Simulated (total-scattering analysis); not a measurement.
# (Li₀.₅₃,K₀.₄₇)Cl at different temperatures

The plot shows three simulated samples of (Li₀.₅₃,K₀.₄₇)Cl that differ in temperature. The method: classical molecular dynamics, Lennard-Jones and Coulomb ion parameters for SPC/E (Joung and Cheatham, J. Phys. Chem. B 112, 9020 (2008)), full charges. Each curve is an average over some 8 ps. The melt was made from a random start and cooled at 100 K/ps.

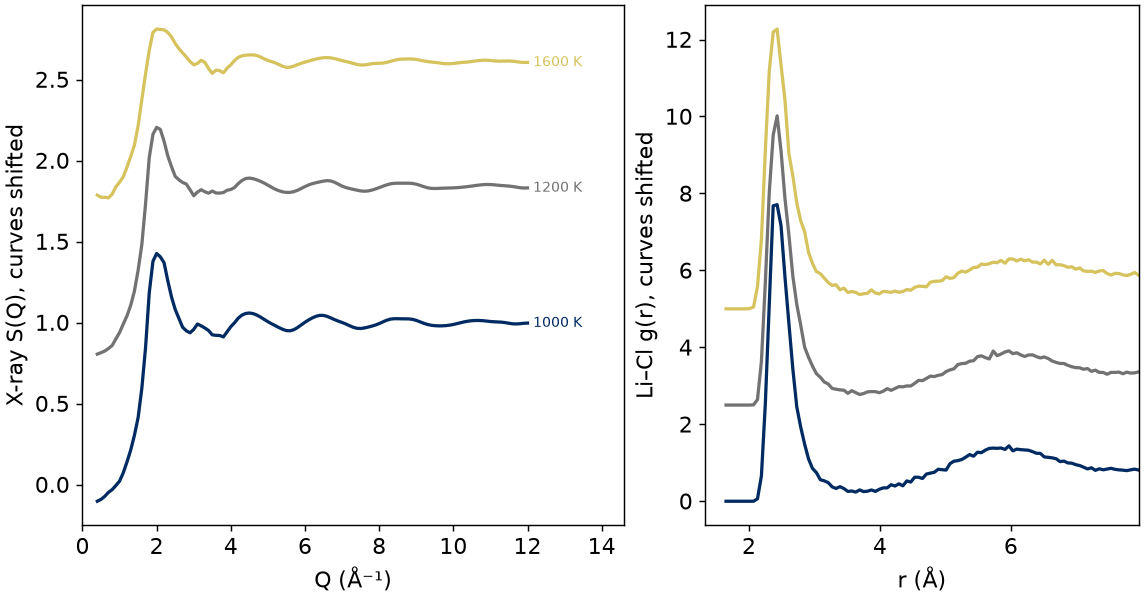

```
temperature (K)  density (g/cm³)  highest peak of S(Q) (Å⁻¹)  S there  Li–Cl distance (Å)  Cl around Li up to 3.7 Å
           1000             1.36                        1.99     1.43                2.40                       4.1
           1200             1.27                        2.03     1.37                2.42                       4.0
           1600             1.06                        2.02     1.20                2.40                       3.6
```

On cooling from 1600 to 1000 K the highest peak of S(Q) grows from 1.20 to 1.43: the colder the sample, the sharper its local order. The hottest sample is 21.7 % less dense than the coldest. S(Q) may fall below zero in this (Faber–Ziman) form, because a smooth part from the difference between the atoms, ⟨f²⟩ − ⟨f⟩², is taken off first.

Measured cost: 55 s on 1 thread of Intel Xeon Platinum 8488C (Sapphire Rapids), shared host (LAMMPS, dynamics of 29147 steps in all, K7Li8Cl15, 600 atoms).
